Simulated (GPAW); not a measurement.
# The Ag L₃ edge of AgI beside the emission into the same level

AgI, cubic, space group F4̄3m (No. 216), with a = 6.473 Å. The absorbing Ag atom has four I at 2.80 Å as nearest neighbours. The Ag L₃ edge was computed with revPBE in GPAW, from dipole transitions into the empty bands. The core level stays filled, so the final states are those of the ground state. The lines are broadened by a Gaussian of 2.4 eV full width that widens to 3.5 eV at 25 eV.

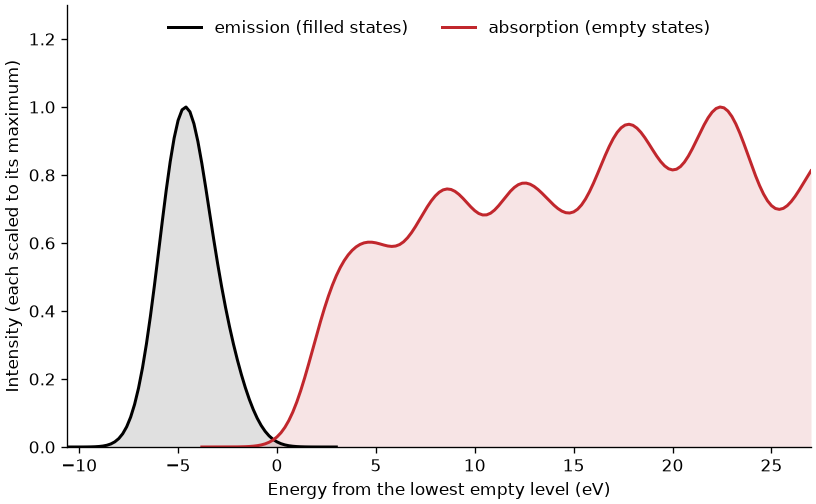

The emission is strongest 4.6 eV below the lowest empty level, the absorption 22.4 eV above it. Between them lies the band gap, 1.5 eV on the mesh used. Both parts show the d and s character at the Ag atom: emission that of the filled bands, absorption that of the empty ones. Such bands belong to the neighbours as well. Only the L₃ part is shown: the L₂ edge isn't added. The missing core hole would change the absorption, in the first few eV most of all.

Run times and hardware (GPAW, revPBE, AgI, 2 atoms, k-mesh 7×7×7, cutoff 430 eV), all on 4 MPI ranks of Intel Xeon 6975P-C (Granite Rapids), shared host:

| run | spectrum's k-mesh | empty bands | wall time |
| --- | --- | --- | --- |
| SCF | – | – | 5.7 s |
| core-level spectrum | 5×5×5 | 44 | 7.3 s |
